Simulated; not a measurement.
# AlLiH2 (singlet): one geometry, many settings at distance Al1–H3 = 5.572 Å

What do other methods and options give for AlLiH2 (singlet) at this geometry, and how long do they take?

The runs use an electronic-structure code, Gaussian basis; the settings change from run to run.

52 further runs of the same task are left out: 33 for a known fault of the program, 12 that didn't finish, 7 set aside as unsound or not needed. Runs told in other sessions of the task aren't counted.

## Step 1: What is computed

The geometry derives from a PBE0/def2-TZVP stationary point (not a proven minimum). One bond is set to the value named and the two fragments are kept rigid.

4 atoms, charge 0, spin multiplicity 1.

Atoms are counted from 1 here; the program's logs count them from 0.

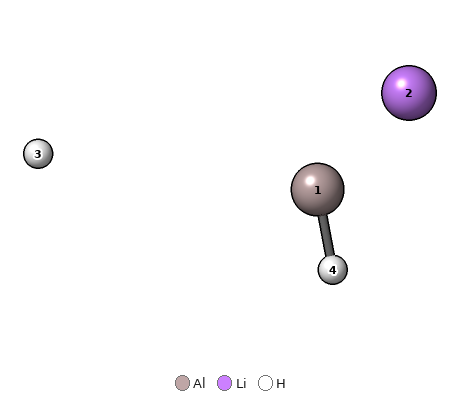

The structure; aluminium light grey, lithium purple, hydrogen white; atoms are numbered from 1 in the order of the file.

## Step 2: CCSD/6-31G

in.yaml reads:

```yaml
crystal:
  periodic: [false, false, false]
  atoms:
    - {symbol: Al, position_ang: [0.000000, -0.089647, 0.390946]}
    - {symbol: Li, position_ang: [0.000000, -0.089647, -2.247876]}
    - {symbol: H, position_ang: [0.000000, 4.414604, 3.671023]}
    - {symbol: H, position_ang: [0.000000, -1.397509, 1.343355]}
basis:
  gaussian: {orbitals: 6-31G}
magnetization: {spin_polarized: false}
hamiltonian: {xc: {name: B3LYP}}
correlation: {method: ccsd, electrons: valence}
output: {forces: true}
```

Run with:

```
$ dft run in.yaml --threads 1 --pin off --events-out ev --progress --plain --max-ram 2393MiB
```

The program printed, shortened:

```text
Functional definition: B3LYP
  name "B3LYP"
  cite "Stephens, Devlin, Chabalowski & Frisch, J. Phys. Chem. 98, 11623 (1994) doi:10.1021/j100096a001"
  cite "Becke, Phys. Rev. A 38, 3098 (1988) doi:10.1103/PhysRevA.38.3098"
  cite "Lee, Yang & Parr, Phys. Rev. B 37, 785 (1988) doi:10.1103/PhysRevB.37.785"
  cite "Vosko, Wilk & Nusair, Can. J. Phys. 58, 1200 (1980) doi:10.1139/p80-159"
[...]
328 factors; integrals over basis functions are off by at most 1.5e-4 eV
[...]
mean field -6828.63347548 eV, -250.9476516100 hartree, gradient 2.9e-6 eV, S^2 0.000000; 2 other end points of the search recorded, 0 dependent functions left out; unrestricted orbitals would lower it
[...]
unrestricted determinant -6812.89291704 eV, -250.3691967567 hartree, S^2 1.0331
5 core orbitals not correlated: weight in the atoms' cores, before any rotation towards them, 1.000 or more for the frozen orbitals, at most 0.000 for the correlated occupied ones
reference -6809.04856278 eV, -250.2279193434 hartree; 4, 4 occupied and 17, 17 virtual orbitals, 328 factors
second order -3.86298031 eV of doubles, -0.40901701 eV of singles
cycle   1  -2.65628962 eV  change   -8.7e-1 eV  update   1.5e-1
[...]
cycle  33  -4.91954816 eV  change   -1.1e-7 eV  update   1.1e-7
WARN: these amplitudes may be one of several solutions (largest doubles amplitude 0.91, level shift 7.77 eV)
[...]
Total energy: -6813.96811094 eV, -250.4087094037 hartree
Atom 0 at     0.000000    -0.089647     0.390946 Å, force     0.000000     0.450186    -0.230653 eV/Å
Atom 1 at     0.000000    -0.089647    -2.247876 Å, force    -0.000000     0.046553    -0.215025 eV/Å
Atom 2 at     0.000000     4.414604     3.671023 Å, force    -0.000000    -0.006875    -0.005000 eV/Å
Atom 3 at     0.000000    -1.397509     1.343355 Å, force    -0.000000    -0.489865     0.450678 eV/Å
Dipole moment:     0.000000     0.253854    -0.872135 e Å
```

It took 3.2 s on 1 thread of Arm Neoverse N1, shared host.

From the report: correlation -4.9195 eV; T1 0.099; largest double amplitude 0.91. The orbitals are Kohn-Sham ones, so correlation energy and T1 don't compare with those on Hartree-Fock orbitals. The report flags that the cluster equations may have other roots.

## Step 3: BCCD/6-31G

Changes to in.yaml since step 2:

```diff
@@ -9,5 +9,6 @@
   gaussian: {orbitals: 6-31G}
-magnetization: {spin_polarized: false}
+magnetization: {spin_polarized: true, initial_magnetization: 0}
 hamiltonian: {xc: {name: B3LYP}}
-correlation: {method: ccsd, electrons: valence}
+correlation: {method: bccd, electrons: outside_noble_gas}
+scf: {lower_state_search: full}
 output: {forces: true}
```

The command is unchanged.

The program printed, shortened:

```text
Functional definition: B3LYP
  name "B3LYP"
  cite "Stephens, Devlin, Chabalowski & Frisch, J. Phys. Chem. 98, 11623 (1994) doi:10.1021/j100096a001"
  cite "Becke, Phys. Rev. A 38, 3098 (1988) doi:10.1103/PhysRevA.38.3098"
  cite "Lee, Yang & Parr, Phys. Rev. B 37, 785 (1988) doi:10.1103/PhysRevB.37.785"
  cite "Vosko, Wilk & Nusair, Can. J. Phys. 58, 1200 (1980) doi:10.1139/p80-159"
[...]
328 factors; integrals over basis functions are off by at most 1.5e-4 eV
[...]
mean field -6829.79713613 eV, -250.9904153500 hartree, gradient 3.2e-6 eV, S^2 1.003193; 15 other end points of the search recorded, 0 dependent functions left out
6 core orbitals not correlated: weight in the atoms' cores, before any rotation towards them, 1.000 or more for the frozen orbitals, at most 0.000 for the correlated occupied ones
reference -6812.70890599 eV, -250.3624344753 hartree; 3, 3 occupied and 17, 17 virtual orbitals, 328 factors
second order -0.92856450 eV of doubles, -0.07977999 eV of singles
cycle   1  -1.26252683 eV  change   -2.6e-1 eV  update   5.7e-2
[...]
cycle   4  -1.41114234 eV  change  -6.4e-10 eV  update   2.3e-7
[...]
Total energy: -6814.12004834 eV, -250.4142929999 hartree
Atom 0 at     0.000000    -0.089647     0.390946 Å, force     0.000000     0.474547    -0.214843 eV/Å
Atom 1 at     0.000000    -0.089647    -2.247876 Å, force    -0.000000     0.041325    -0.240810 eV/Å
Atom 2 at     0.000000     4.414604     3.671023 Å, force    -0.000000    -0.002458    -0.001748 eV/Å
Atom 3 at     0.000000    -1.397509     1.343355 Å, force    -0.000000    -0.513413     0.457401 eV/Å
Dipole moment:    -0.000000     0.218317    -0.841134 e Å
```

Wall time 18 s (1 thread of Arm Neoverse N1, shared host).

From the report: ⟨S²⟩ of the determinant 1.003 (pure singlet: 0.00); correlation -1.4111 eV; largest double amplitude 0.06. The determinant of BCCD (⟨S²⟩ 1.00) is far from a pure spin state, so its energy mixes those of several spin states; that is harmless only where they are near-degenerate.

## Step 4: MRCISD+Q(relaxed)(2,6)/6-31G

in.yaml reads:

```yaml
crystal:
  periodic: [false, false, false]
  atoms:
    - {symbol: Al, position_ang: [0.000000, -0.089647, 0.390946]}
    - {symbol: Li, position_ang: [0.000000, -0.089647, -2.247876]}
    - {symbol: H, position_ang: [0.000000, 4.414604, 3.671023]}
    - {symbol: H, position_ang: [0.000000, -1.397509, 1.343355]}
basis:
  gaussian: {orbitals: 6-31G}
correlation: {method: fic_mrcisd_q_relaxed, electrons: outside_noble_gas, active_space: {window: {electrons: 2, orbitals: 6}}}
accuracy: high
```

The command is unchanged.

The program printed, shortened:

```text
Functional definition: HF
  name "HF"
  cite "Fock, Z. Phys. 61, 126 (1930) doi:10.1007/BF01340294"
  parent pbe
[...]
565 factors; integrals over basis functions are off by at most 3.0e-9 eV
[...]
mean field -6809.40809645 eV, -250.2411319618 hartree, gradient 2.9e-8 eV, S^2 0.000000; 11 other end points of the search recorded, 0 dependent functions left out; unrestricted orbitals would lower it
reference -6809.40809645 eV, -250.2411319618 hartree; 9, 9 occupied and 17, 17 virtual orbitals, 565 factors
state -6812.81952491 eV, -250.3664996454 hartree
contracted CI cycle   1: correlation 0.00000000 eV, 0.0000000000 hartree, residual 6.02e0 eV
contracted CI cycle   2: correlation -1.21160995 eV, -0.0445258444 hartree, residual 1.23e0 eV
contracted CI cycle   3: correlation -1.29126849 eV, -0.0474532416 hartree, residual 4.74e-1 eV
contracted CI cycle   4: correlation -1.30155749 eV, -0.0478313557 hartree, residual 2.35e-1 eV
[...]
contracted CI cycle  15: correlation -1.30709900 eV, -0.0480350022 hartree, residual 2.55e-4 eV
contracted CI cycle  16: correlation -1.30709900 eV, -0.0480350024 hartree, residual 1.25e-4 eV
contracted CI cycle  17: correlation -1.30709900 eV, -0.0480350024 hartree, residual 4.73e-5 eV
contracted CI cycle  18: correlation -1.30709900 eV, -0.0480350024 hartree, residual 1.85e-5 eV
contracted CI cycle  19: correlation -1.30709900 eV, -0.0480350024 hartree, residual 7.73e-6 eV
contracted CI cycle  20: correlation -1.30709900 eV, -0.0480350024 hartree, residual 3.44e-6 eV
contracted CI cycle  21: correlation -1.30709900 eV, -0.0480350024 hartree, residual 1.82e-6 eV
state -6812.81952354 eV, -250.3664995952 hartree; corrected -6814.21965972 eV, -250.4179536509 hartree
state -6812.81952491 eV, -250.3664996454 hartree; corrected -6814.22003406 eV, -250.4179674075 hartree
WARN: 4 active orbitals are nearly empty or full. The corrections depend on them more than the energy does, and are more stable in an active space without them
Total energy: -6814.22003406 eV, -250.4179674075 hartree
```

It took 34 s on 1 thread of Arm Neoverse N1, shared host.

From the report: 36 determinants; active occupations 1.05, 0.95, 0.00, 0.00, 0.00, 0.00. The report marks this result as in doubt.

## Step 5: CCSDT(Q)/B on RHF/6-31G

Changes to in.yaml since step 4:

```diff
@@ -9,3 +9,5 @@
   gaussian: {orbitals: 6-31G}
-correlation: {method: fic_mrcisd_q_relaxed, electrons: outside_noble_gas, active_space: {window: {electrons: 2, orbitals: 6}}}
-accuracy: high
+magnetization: {spin_polarized: false}
+correlation: {method: ccsdt_q_b, electrons: all}
+scf: {lower_state_search: full}
+output: {forces: true}
```

Same command.

The program printed, shortened:

```text
Functional definition: HF
  name "HF"
  cite "Fock, Z. Phys. 61, 126 (1930) doi:10.1007/BF01340294"
  parent pbe
[...]
519 factors; integrals over basis functions are off by at most 2.3e-7 eV
[...]
mean field -6809.40809644 eV, -250.2411319617 hartree, gradient 2.3e-6 eV, S^2 0.000000; 12 other end points of the search recorded, 0 dependent functions left out; unrestricted orbitals would lower it
[...]
determinant -6809.40809644 eV, -250.2411319617 hartree, with singles and doubles -6813.32689538 eV, -250.3851451663 hartree
determinant -6809.04059879 eV, -250.2276266721 hartree, with singles and doubles -6812.89201354 eV, -250.3691635536 hartree
determinant -6808.53560044 eV, -250.2090683251 hartree, with singles and doubles -6811.58608046 eV, -250.3211713981 hartree
determinant -6804.14784431 eV, -250.0478212612 hartree, with singles and doubles -6810.37984536 eV, -250.2768430759 hartree
[...]
unrestricted determinant -6812.89295301 eV, -250.3691980784 hartree, S^2 1.0331
reference -6809.40809644 eV, -250.2411319617 hartree; 9, 9 occupied and 17, 17 virtual orbitals, 519 factors
second order -3.06208256 eV of doubles, -0.00000000 eV of singles
cycle   1  -2.41775846 eV  change   -7.8e-1 eV  update   2.0e-1
[...]
cycle  33  -4.89662338 eV  change    1.7e-7 eV  update   1.8e-7
perturbative correction -0.02061139 eV, -0.0007574546 hartree
WARN: these amplitudes may be one of several solutions (largest doubles amplitude 1.03, level shift 5.11 eV)
[...]
Total energy: -6814.32533121 eV, -250.4218370063 hartree
Atom 0 at     0.000000    -0.089647     0.390946 Å, force    -0.000000     0.456037    -0.217017 eV/Å
Atom 1 at     0.000000    -0.089647    -2.247876 Å, force    -0.000000     0.045983    -0.234731 eV/Å
Atom 2 at     0.000000     4.414604     3.671023 Å, force     0.000000    -0.006448    -0.004070 eV/Å
Atom 3 at     0.000000    -1.397509     1.343355 Å, force    -0.000000    -0.495573     0.455818 eV/Å
Dipole moment:     0.000000     0.155909    -0.855772 e Å
```

Wall time 2.1 min (1 thread of Arm Neoverse N1, shared host); peak memory 0.49 GiB.

From the report: correlation -4.9172 eV; T1 0.120; largest double amplitude 1.03. The report flags that the cluster equations may have other roots.

## Step 6: All runs side by side

Where basis and cores are those of an earlier FCI/6-31G run (-6814.2112 eV), and the records show the same count of frozen orbitals and kind of state, the miss against it is given; a blank cell means that this couldn't be shown. † marks a result that the program doubts.

| level | correlated | functions | energy (eV) | from FCI (meV) | time |
| --- | --- | --- | --- | --- | --- |
| CCSD/6-31G (on B3LYP orbitals) † | valence | 26 | -6813.9681 |  | 3.2 s |
| BCCD/6-31G (on B3LYP orbitals) | outside noble gas | 26 | -6814.1200 | 91.1 | 18 s |
| MRCISD+Q(relaxed)(2,6)/6-31G † | outside noble gas | 26 | -6814.2200 | -8.9 | 34 s |
| CCSDT(Q)/B on RHF/6-31G † | all | 26 | -6814.3253 |  | 2.1 min |

## Step 7: Summary of results

| quantity | value |
| --- | --- |
| runs | 4 |
| quickest | CCSD/6-31G (on B3LYP orbitals) †, 3.2 s |
| slowest | CCSDT(Q)/B on RHF/6-31G †, 2.1 min |

What this shows: Total energies in different bases, with other cores or another treatment of relativity can't be set against each other. CCSDT(Q)/B on RHF/6-31G † took 39 times as long as CCSD/6-31G (on B3LYP orbitals) †; the jobs differ in more than the method. Among the correlated runs with a miss given, it spans -9 to +91 meV. Cores frozen from Kohn-Sham orbitals shift the total energy.
